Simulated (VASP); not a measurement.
# KNi2S2: cell size against the level of theory, part 2 of 3

How close do the usual functionals, with and without dispersion, come to the cell of KNi2S2? The start is a cell from a database of measured crystal structures.

VASP 6.6.1, plane waves and PAW; the level of theory is named at each step.

Still holding for the runs below: The k-mesh is coarse for a metal.

So far. Step 2 (Relaxation with PBEsol): It ends with a largest force of 0.006 eV/Å and a pressure of 0.06 GPa. The volume lies -6.7 % from that of the database's start, which holds the thermal and zero-point expansion of its experiment. The conventional cell has a = 3.742 and c = 12.281 Å. The moments are lost on the way, which shrinks a magnet's cell; a magnetic solution may have been missed.

## Step 3: Relaxation with LDA

This step: LDA, spin-polarised from a ferromagnetic start; plane waves and PAW (K_sv, Ni, S) (VASP 6.6.1).

LDA, the lowest rung, knows the local density alone.

Input file INCAR:

```
SYSTEM = KNi2S2
PREC = Accurate
ENCUT = 520
EDIFF = 1E-06
NELM = 100
ISMEAR = -1
SIGMA = 0.05
LREAL = .FALSE.
ALGO = Normal
GGA = CA
NBANDS = 31
ISPIN = 2
MAGMOM = 0 1 1 0 0
LASPH = .TRUE.
LMAXMIX = 4
LORBIT = 11
LWAVE = .FALSE.
LCHARG = .FALSE.
KPAR = 2
IBRION = 2
NSW = 60
ISIF = 3
EDIFFG = -0.01
```

Input file POSCAR:

```
KNi2S2
1.0
   -3.7910000000      0.0000000000      0.0000000000
    0.0000000000      3.7910000000      0.0000000000
    1.8955000000     -1.8955000000     -6.4145000000
K Ni S
1 2 2
Direct
    0.0000000000      0.0000000000      0.0000000000
    0.7500000000      0.2500000000      0.5000000000
    0.2500000000      0.7500000000      0.5000000000
    0.6400000000      0.6400000000      0.2800000000
    0.3600000000      0.3600000000      0.7200000000
```

Input file KPOINTS:

```
Automatic mesh
0
Gamma
6 6 6
0 0 0
```

The projector-augmented-wave data sets are K_sv, Ni and S (PBE family, release 64).

The run is started by

```sh
> mpirun -np 2 vasp_std
```

The program printed:

```text
[banner, memory and clock lines left out]
running    2 mpi-ranks, on    1 nodes
 distrk:  each k-point on    1 cores,    2 groups
 distr:  one band on    1 cores,    1 groups

 POSCAR found type information on POSCAR K NiS
 POSCAR found :  3 types and       5 ions
 [... a notice as in an earlier step ...]

 LDA part: xc-table for (Slater(with rela. corr.)+CA(PZ))
 , standard interpolation
 POSCAR, INCAR and KPOINTS ok, starting setup
 FFT: planning ... GRIDC
 FFT: planning ... GRID_SOFT
 FFT: planning ... GRID
 WAVECAR not read
 entering main loop
       N       E                     dE             d eps       ncg     rms          rms(c)
DAV:   1     0.312543246862E+03    0.31254E+03   -0.18060E+04  3720   0.140E+03
DAV:   2     0.846607844804E+00   -0.31170E+03   -0.29589E+03  3797   0.333E+02
DAV:   3    -0.284423996811E+02   -0.29289E+02   -0.28527E+02  4551   0.110E+02
DAV:   4    -0.296461990759E+02   -0.12038E+01   -0.11956E+01  5948   0.210E+01
DAV:   5    -0.296835700488E+02   -0.37371E-01   -0.37349E-01  5489   0.296E+00    0.179E+01
DAV:   6    -0.328722926005E+02   -0.31887E+01   -0.42793E+01  4436   0.916E+01    0.285E+01
DAV:   7    -0.266777917693E+02    0.61945E+01   -0.14894E+01  4769   0.682E+01    0.556E+00
DAV:   8    -0.267649935577E+02   -0.87202E-01   -0.20896E+00  5762   0.126E+01    0.356E+00
DAV:   9    -0.267073899375E+02    0.57604E-01   -0.18561E-01  5916   0.572E+00    0.127E+00
DAV:  10    -0.267074055217E+02   -0.15584E-04   -0.34299E-02  5790   0.143E+00    0.627E-01
DAV:  11    -0.267085853859E+02   -0.11799E-02   -0.41138E-03  5101   0.561E-01    0.319E-01
DAV:  12    -0.267085763223E+02    0.90635E-05   -0.68207E-04  5284   0.276E-01    0.130E-01
DAV:  13    -0.267086032090E+02   -0.26887E-04   -0.15314E-04  5376   0.860E-02    0.620E-02
DAV:  14    -0.267086043993E+02   -0.11903E-05   -0.13554E-05  5508   0.318E-02    0.277E-02
DAV:  15    -0.267086020318E+02    0.23675E-05   -0.68282E-06  5702   0.329E-02    0.979E-03
DAV:  16    -0.267086018978E+02    0.13397E-06   -0.32695E-06  4623   0.158E-02
   1 F= -.26708602E+02 E0= -.26682384E+02  d E =-.267086E+02  mag=     1.9408
 curvature:   0.00 expect dE= 0.000E+00 dE for cont linesearch  0.000E+00
 trial: gam= 0.00000 g(F)=  0.337E+00 g(S)=  0.105E+01 ort = 0.000E+00 (trialstep = 0.100E+01)
 search vector abs. value=  0.139E+01
 bond charge predicted
       N       E                     dE             d eps       ncg     rms          rms(c)
DAV:   1    -0.452437319742E+02   -0.18535E+02   -0.23147E+02  4438   0.161E+02    0.429E+01
DAV:   2    -0.577927422295E+02   -0.12549E+02   -0.29033E+02  4438   0.236E+02    0.584E+01
DAV:   3    -0.282780908362E+02    0.29515E+02   -0.69744E+01  4669   0.178E+02    0.127E+01
DAV:   4    -0.273862925096E+02    0.89180E+00   -0.20488E+01  5672   0.495E+01    0.837E+00
DAV:   5    -0.273087280225E+02    0.77564E-01   -0.29685E+00  5351   0.134E+01    0.636E+00
DAV:   6    -0.272766780471E+02    0.32050E-01   -0.19612E-01  6279   0.298E+00    0.392E+00
DAV:   7    -0.272589719052E+02    0.17706E-01   -0.64614E-02  6266   0.167E+00    0.172E+00
DAV:   8    -0.272577490673E+02    0.12228E-02   -0.18119E-02  5737   0.719E-01    0.110E+00
DAV:   9    -0.272572785539E+02    0.47051E-03   -0.71400E-03  5016   0.432E-01    0.631E-01
DAV:  10    -0.272573084627E+02   -0.29909E-04   -0.89817E-04  5204   0.208E-01    0.393E-01
DAV:  11    -0.272571774730E+02    0.13099E-03   -0.36912E-04  6028   0.236E-01    0.183E-01
DAV:  12    -0.272571426629E+02    0.34810E-04   -0.97873E-05  6009   0.961E-02    0.103E-01
DAV:  13    -0.272571339713E+02    0.86915E-05   -0.32324E-05  5867   0.651E-02    0.614E-02
DAV:  14    -0.272571320559E+02    0.19154E-05   -0.14272E-05  5767   0.275E-02    0.365E-02
DAV:  15    -0.272571325299E+02   -0.47397E-06   -0.26862E-06  4019   0.172E-02
   2 F= -.27257133E+02 E0= -.27236150E+02  d E =-.548531E+00  mag=     0.0005
[... from here on, the cycles between the ionic steps are left out ...]
   3 F= -.27323844E+02 E0= -.27300106E+02  d E =-.615242E+00  mag=     0.0000
   4 F= -.27323746E+02 E0= -.27300212E+02  d E =-.615144E+00  mag=     0.0000
   5 F= -.27356363E+02 E0= -.27335194E+02  d E =-.326171E-01  mag=     0.0000
   6 F= -.27371978E+02 E0= -.27352538E+02  d E =-.482325E-01  mag=     0.0000
   7 F= -.27370789E+02 E0= -.27350629E+02  d E =0.118950E-02  mag=     0.0000
   8 F= -.27376898E+02 E0= -.27357139E+02  d E =-.491954E-02  mag=     0.0000
   9 F= -.27376897E+02 E0= -.27357128E+02  d E =-.491911E-02  mag=     0.0000
  10 F= -.27377103E+02 E0= -.27357420E+02  d E =-.205697E-03  mag=     0.0000
 trial-energy change:   -0.000206  1 .order   -0.000210   -0.000253   -0.000166
 step:   3.2012(harm=  3.2012)  dis= 0.00209  next Energy=   -27.377267 (dE=-0.369E-03)
 bond charge predicted
       N       E                     dE             d eps       ncg     rms          rms(c)
DAV:   1    -0.273805638579E+02   -0.34607E-02   -0.95988E-02  3982   0.225E+00    0.450E-01
DAV:   2    -0.273807457589E+02   -0.18190E-03   -0.27647E-02  5330   0.252E+00    0.467E-01
DAV:   3    -0.273776718891E+02    0.30739E-02   -0.10167E-02  4535   0.171E+00    0.140E-01
DAV:   4    -0.273773345833E+02    0.33731E-03   -0.10335E-03  5185   0.269E-01    0.589E-02
DAV:   5    -0.273773287133E+02    0.58700E-05   -0.14471E-04  5932   0.124E-01    0.236E-02
DAV:   6    -0.273773235035E+02    0.52098E-05   -0.27297E-05  5244   0.703E-02    0.110E-02
DAV:   7    -0.273773236911E+02   -0.18761E-06   -0.33775E-06  4528   0.116E-02
  11 F= -.27377324E+02 E0= -.27357792E+02  d E =-.426219E-03  mag=     0.0000
 curvature:  -1.76 expect dE=-0.175E-04 dE for cont linesearch -0.107E-04
 trial: gam=-0.14395 g(F)=  0.247E-05 g(S)=  0.747E-05 ort = 0.393E-04 (trialstep = 0.152E+01)
 search vector abs. value=  0.388E-05
 reached required accuracy - stopping structural energy minimisation
```

Wall time 4.6 min (2 MPI ranks of AMD EPYC 9R45, shared host); peak memory 0.5 GiB; 9.1 min of CPU time.

OUTCAR, selected parts (step 3):

```text
The static configuration has the point symmetry D_4h.

 Found     30 irreducible k-points:

   NELECT =      41.0000    total number of electrons

 E-fermi :   5.8520

 spin component 1
 k-point     1 :       0.0000    0.0000    0.0000
  band No.  band energies     occupation
    ...
     15       4.0625      1.00000
     16       4.4435      1.00000
     17       4.6679      1.00000
     18       4.6679      1.00000
     19       5.2028      1.00000
     20       6.7388      0.00000
     21       6.7388      0.00000
     22       6.7545      0.00000
     23       8.1230      0.00000
     24       8.9065      0.00000
    ...

 k-point     2 :       0.1667    0.0000    0.0000
  band No.  band energies     occupation
    ...
     15       4.0550      1.00000
     16       4.2768      1.00000
     17       4.3399      1.00000
     18       4.4557      1.00000
     19       5.3849      0.99991
     20       6.0608      0.01513
     21       6.5771      0.00000
     22       6.6415      0.00000
     23       8.8573      0.00000
     24       9.7384      0.00000
    ...

 k-point     3 :       0.3333    0.0000    0.0000
  band No.  band energies     occupation
    ...
     16       3.9441      1.00000
     17       3.9976      1.00000
     18       4.0414      1.00000
     19       5.6696      0.97458
     20       5.7509      0.88297
     21       6.1996      0.00095
     22       6.4252      0.00001
     23       9.6160      0.00000
     24       9.8792      0.00000
     25      10.2858      0.00000
    ...

 k-point     4 :       0.5000    0.0000    0.0000
  band No.  band energies     occupation
    ...
     15       3.5165      1.00000
     16       3.5217      1.00000
     17       3.8311      1.00000
     18       3.9183      1.00000
     19       5.7972      0.74945
     20       5.8793      0.36675
     21       6.0327      0.02620
     22       6.2381      0.00044
     23       9.2751      0.00000
     24      10.2638      0.00000
    ...

  Total       -0.0059901     -0.0059901     -0.0265059      0.0000000      0.0000000     -0.0000000
  in kB       -0.1164356     -0.1164356     -0.5152257      0.0000000      0.0000000     -0.0000000
  external PRESSURE =      -0.2493657 kB  Pullay stress =       0.0000000 kB

  energy-cutoff  :      520.00
  volume of cell :       82.42
      direct lattice vectors                 reciprocal lattice vectors
    -3.703132604 -0.000000000  0.000000000    -0.270041640  0.000000000 -0.083186404
    -0.000000000  3.703132604  0.000000000    -0.000000000  0.270041640 -0.083186404
     1.851566302 -1.851566302 -6.010597589    -0.000000000  0.000000000 -0.166372808

 POSITION                                       TOTAL-FORCE (eV/Angst)
 -----------------------------------------------------------------------------------
      0.00000     -0.00000     -0.00000         0.000000      0.000000      0.000000
     -1.85157      0.00000     -3.00530        -0.000000     -0.000000      0.000000
      0.00000      1.85157     -3.00530        -0.000000     -0.000000     -0.000000
     -1.85157      1.85157     -1.80499        -0.000000      0.000000      0.005057
      0.00000      0.00000     -4.20560         0.000000     -0.000000     -0.005057
 -----------------------------------------------------------------------------------
    total drift:                               -0.000000     -0.000000      0.000000

  FREE ENERGIE OF THE ION-ELECTRON SYSTEM (eV)
  ---------------------------------------------------
  free  energy   TOTEN  =       -27.3773236911 eV

  energy  without entropy=      -27.3382611189  energy(sigma->0) =      -27.35779241

 total charge
# of ion       s       p       d       tot
------------------------------------------
    1        1.957   5.520   0.053   7.530
    2        0.455   0.586   8.506   9.548
    3        0.455   0.586   8.506   9.548
    4        1.314   2.344   0.000   3.658
    5        1.314   2.344   0.000   3.658
--------------------------------------------------
tot          5.495  11.381  17.065  33.941

 magnetization (x)
# of ion       s       p       d       tot
------------------------------------------
    1       -0.000  -0.000  -0.000  -0.000
    2       -0.000   0.000   0.000   0.000
    3       -0.000   0.000   0.000   0.000
    4       -0.000   0.000   0.000  -0.000
    5       -0.000   0.000   0.000  -0.000
--------------------------------------------------
tot         -0.000  -0.000   0.000  -0.000

[... 8 parts as in an earlier step ...]

[... 4 further parts left out ...]
```

The PAW data sets were made with PBE, though LDA sets exist; this is a small mismatch. After so large a change of volume the plane waves of the start cell no longer fit, so the final stress carries a basis-set error.

Step by step:

| step | energy less that of the first step (eV) | largest force (eV/Å) | pressure (GPa) | volume (Å³) |
| --- | --- | --- | --- | --- |
| 1 | 0.0000 | 1.8692 | -10.46 | 92.19 |
| 2 | -0.5485 | 0.2576 | 6.60 | 77.04 |
| 3 | -0.6152 | 0.5077 | 0.81 | 80.24 |
| 4 | -0.6151 | 0.4590 | 1.18 | 80.01 |
| 5 | -0.6478 | 0.1783 | 1.21 | 80.67 |
| 6 | -0.6634 | 0.1768 | 1.33 | 81.57 |
| 7 | -0.6622 | 0.1627 | -1.48 | 83.73 |
| 8 | -0.6683 | 0.0139 | -0.06 | 82.57 |
| 9 | -0.6683 | 0.0106 | -0.12 | 82.59 |
| 10 | -0.6685 | 0.0089 | -0.05 | 82.54 |
| 11 | -0.6687 | 0.0051 | -0.02 | 82.42 |

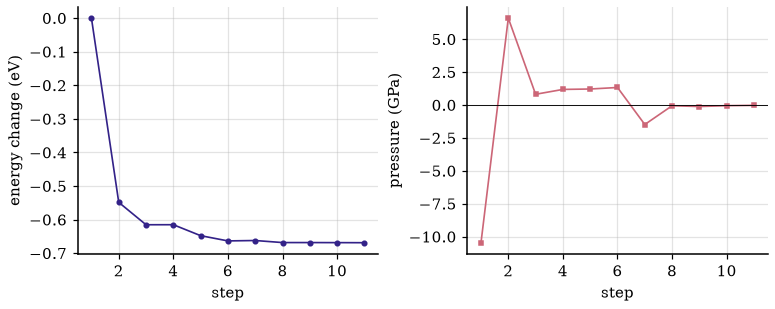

Energy and pressure along the relaxation.

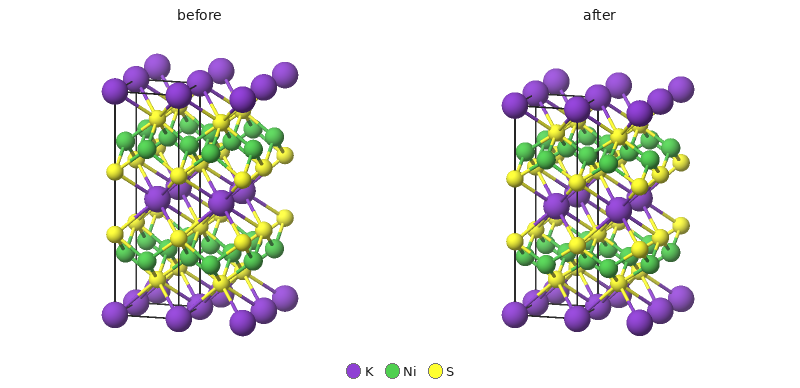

The structure before and after the relaxation, drawn at the same scale.

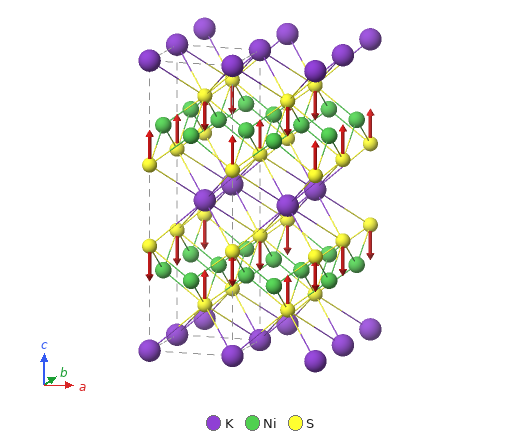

Displacements in the relaxation, exaggerated, measured against the changing cell; the longest in the cell stands for 0.12 Å. 2×2×1 conventional cells are drawn. Some periodic images of atoms are drawn too.

| conventional cell, symmetrised | before | after | change |
| --- | --- | --- | --- |
| a (Å) | 3.791 | 3.703 | -2.3 % |
| b (Å) | 3.791 | 3.703 | -2.3 % |
| c (Å) | 12.829 | 12.021 | -6.3 % |
| volume (Å³/atom) | 18.44 | 16.48 | -10.6 % |

The atoms that moved most (Å, as changes of fractional coordinates times the final cell):

| atom | dx | dy | dz | length |
| --- | --- | --- | --- | --- |
| S4 | 0.000 | 0.000 | -0.122 | 0.122 |
| S5 | 0.000 | 0.000 | 0.122 | 0.122 |

Final coordinates:

```xyz
5
Lattice="-3.7031 0.0000 0.0000 0.0000 3.7031 0.0000 1.8516 -1.8516 -6.0106" Properties=species:S:1:pos:R:3 pbc="T T T"
K     0.0000    0.0000    0.0000
Ni   -1.8516    0.0000   -3.0053
Ni    0.0000    1.8516   -3.0053
S    -1.8516    1.8516   -1.8050
S     0.0000    0.0000   -4.2056
```

This step gave:

```
free energy (TOTEN)             : -27.38 eV
energy at zero smearing         : -27.36 eV
Fermi energy                    : 5.852 eV
pressure                        : -0.02494 GPa
SCF cycles over all ionic steps : 106
```

It ends at 16.48 Å³/atom, -10.6 % from the start, with -0.02 GPa left. The conventional cell has a = 3.703 and c = 12.021 Å. The moments are lost on the way, which shrinks a magnet's cell; a magnetic solution may have been missed.

## Step 4: Relaxation with PBE

This step: PBE, spin-polarised from a ferromagnetic start; plane waves and PAW (K_sv, Ni, S) (VASP 6.6.1).

PBE, the usual starting point, adds the gradient of the density.

INCAR: that of step 3 with these lines changed.

```diff
@@ -9,3 +9,3 @@
 ALGO = Normal
-GGA = CA
+GGA = PE
 NBANDS = 31
```

POSCAR is that of step 3.

KPOINTS is that of step 3.

The run is started by

```sh
> mpirun -np 2 vasp_std
```

The program printed:

```text
[banner, memory and clock lines left out]
running    2 mpi-ranks, on    1 nodes
[...]
LDA part: xc-table for (Slater+PW92), standard interpolation
 POSCAR, INCAR and KPOINTS ok, starting setup
[...]
entering main loop
       N       E                     dE             d eps       ncg     rms          rms(c)
DAV:   1     0.317876495521E+03    0.31788E+03   -0.18116E+04  3720   0.140E+03
DAV:   2     0.481113007793E+01   -0.31307E+03   -0.29727E+03  3783   0.335E+02
DAV:   3    -0.245823569066E+02   -0.29393E+02   -0.28646E+02  4574   0.110E+02
DAV:   4    -0.257630527954E+02   -0.11807E+01   -0.11732E+01  5924   0.207E+01
[...]
DAV:  14    -0.230923548347E+02   -0.14101E-04   -0.14725E-05  4938   0.254E-02    0.267E-02
DAV:  15    -0.230923551630E+02   -0.32836E-06   -0.13792E-05  5463   0.502E-02    0.101E-02
DAV:  16    -0.230923555474E+02   -0.38437E-06   -0.39514E-06  4499   0.110E-02
   1 F= -.23092356E+02 E0= -.23073672E+02  d E =-.230924E+02  mag=     2.4383
[... from here on, the cycles between the ionic steps are left out ...]
   2 F= -.23223686E+02 E0= -.23199169E+02  d E =-.131330E+00  mag=     1.8777
   3 F= -.23223698E+02 E0= -.23199120E+02  d E =-.131343E+00  mag=     1.8676
   4 F= -.23258441E+02 E0= -.23232116E+02  d E =-.347428E-01  mag=     1.7578
   5 F= -.23298900E+02 E0= -.23272674E+02  d E =-.752019E-01  mag=     1.0347
   6 F= -.23300629E+02 E0= -.23274597E+02  d E =-.769305E-01  mag=     0.9697
   7 F= -.23304844E+02 E0= -.23279605E+02  d E =-.421506E-02  mag=     0.0091
   8 F= -.23305022E+02 E0= -.23279662E+02  d E =-.439335E-02  mag=     0.0089
   9 F= -.23307900E+02 E0= -.23282931E+02  d E =-.287792E-02  mag=     0.0077
  10 F= -.23309319E+02 E0= -.23284724E+02  d E =-.429719E-02  mag=     0.0054
  11 F= -.23308835E+02 E0= -.23283812E+02  d E =0.483952E-03  mag=     0.0046
  12 F= -.23310251E+02 E0= -.23285465E+02  d E =-.932114E-03  mag=     0.0036
  13 F= -.23310818E+02 E0= -.23286212E+02  d E =-.566746E-03  mag=     0.0024
  14 F= -.23310804E+02 E0= -.23286405E+02  d E =-.552393E-03  mag=     0.0015
  15 F= -.23310860E+02 E0= -.23286426E+02  d E =-.608911E-03  mag=     0.0010
  16 F= -.23310895E+02 E0= -.23286376E+02  d E =-.643771E-03  mag=     0.0007
[...]
reached required accuracy - stopping structural energy minimisation
```

Run time: 8.3 min. Hardware: 2 MPI ranks; peak memory 0.61 GiB; 15 min of CPU time.

From OUTCAR (step 4):

```text
  Total       -0.0486710     -0.0486710      0.0084537      0.0000000     -0.0000000      0.0000000
  in kB       -0.8493485     -0.8493485      0.1475235      0.0000000     -0.0000000      0.0000000
  external PRESSURE =      -0.5170578 kB  Pullay stress =       0.0000000 kB

 POSITION                                       TOTAL-FORCE (eV/Angst)
 -----------------------------------------------------------------------------------
      0.00000      0.00000     -0.00000         0.000000     -0.000000      0.000000
     -1.91215      0.00000     -3.13877        -0.000000      0.000000      0.000000
      0.00000      1.91215     -3.13877         0.000000      0.000000      0.000000
     -1.91215      1.91215     -1.93436        -0.000000      0.000000     -0.001591
      0.00000      0.00000     -4.34319         0.000000     -0.000000      0.001591
 -----------------------------------------------------------------------------------
    total drift:                               -0.000000      0.000000     -0.000000

  FREE ENERGIE OF THE ION-ELECTRON SYSTEM (eV)
  ---------------------------------------------------
  free  energy   TOTEN  =       -23.3108951734 eV

  energy  without entropy=      -23.2618576026  energy(sigma->0) =      -23.28637639

 magnetization (x)
# of ion       s       p       d       tot
------------------------------------------
    1        0.000   0.000   0.000   0.000
    2        0.000   0.000   0.000   0.000
    3        0.000   0.000   0.000   0.000
    4        0.000   0.000   0.000   0.000
    5        0.000   0.000   0.000   0.000
--------------------------------------------------
tot          0.000   0.000   0.000   0.001

[... 2 parts as in an earlier step ...]

[... 2 further parts left out ...]
[key lines of the parts left out:]
E-fermi :   5.2065
```

Step by step:

| step | energy less that of the first step (eV) | largest force (eV/Å) | pressure (GPa) | volume (Å³) |
| --- | --- | --- | --- | --- |
| 1 | 0.0000 | 1.2452 | -3.28 | 92.19 |
| 2 | -0.1313 | 0.4290 | 1.61 | 87.24 |
| 3 | -0.1313 | 0.4192 | 1.66 | 87.18 |
| 4 | -0.1661 | 0.3109 | 1.03 | 88.73 |
| 5 | -0.2065 | 0.1764 | -0.43 | 92.37 |
| 6 | -0.2083 | 0.0985 | -0.53 | 93.38 |
| 7 | -0.2125 | 0.1103 | 0.17 | 92.61 |
| 8 | -0.2127 | 0.0752 | 0.00 | 92.71 |
| 9 | -0.2155 | 0.0962 | 0.13 | 92.44 |
| 10 | -0.2170 | 0.1208 | 0.26 | 92.07 |
| 11 | -0.2165 | 0.0652 | -0.71 | 92.73 |
| 12 | -0.2179 | 0.0363 | -0.22 | 92.36 |
| 13 | -0.2185 | 0.0103 | -0.17 | 91.98 |
| 14 | -0.2184 | 0.0193 | -0.08 | 91.56 |
| 15 | -0.2185 | 0.0133 | -0.01 | 91.64 |
| 16 | -0.2185 | 0.0016 | -0.05 | 91.81 |

| conventional cell, symmetrised | before | after | change |
| --- | --- | --- | --- |
| a (Å) | 3.791 | 3.824 | +0.9 % |
| b (Å) | 3.791 | 3.824 | +0.9 % |
| c (Å) | 12.829 | 12.555 | -2.1 % |
| volume (Å³/atom) | 18.44 | 18.36 | -0.4 % |

The atoms that moved most (Å, as changes of fractional coordinates times the final cell):

| atom | dx | dy | dz | length |
| --- | --- | --- | --- | --- |
| S4 | 0.000 | 0.000 | -0.177 | 0.177 |
| S5 | 0.000 | 0.000 | 0.177 | 0.177 |

Final coordinates:

```cif
data_structure
_symmetry_space_group_name_H-M 'P 1'
_symmetry_Int_Tables_number 1
_cell_length_a 3.8243
_cell_length_b 3.8243
_cell_length_c 6.8352
_cell_angle_alpha 106.245
_cell_angle_beta 106.245
_cell_angle_gamma 90.000
_cell_volume 91.81
loop_
_atom_site_label
_atom_site_type_symbol
_atom_site_fract_x
_atom_site_fract_y
_atom_site_fract_z
_atom_site_occupancy
K1 K 0.00000 0.00000 0.00000 1
Ni2 Ni 0.75000 0.25000 0.50000 1
Ni3 Ni 0.25000 0.75000 0.50000 1
S4 S 0.65407 0.65407 0.30814 1
S5 S 0.34593 0.34593 0.69186 1
```

It ends at 18.36 Å³/atom, -0.4 % from the start, with -0.05 GPa left. The conventional cell has a = 3.824 and c = 12.555 Å. The moments are lost on the way, which shrinks a magnet's cell; a magnetic solution may have been missed.

(Part 2 of 3 ends here.)

[Lines on the potential files, build, host, timing and source positions are cut from VASP's logs without a mark.]

[Logs are printed without paths, hosts, clocks, repeated set-up lines and the standing remarks that a program may print on its own settings, such as how far it seeks lower states.]

[Hosts, paths, dates, database ids (printed as entryN), source tags and the programs' standing remarks are cut or masked in the printed files.]

[A measured line is paired with the nearest computed mode of its activity, which favours agreement.]

[In band tables of VASP the shares of atoms and orbitals are scaled to a sum of 1 inside the atoms' spheres.]
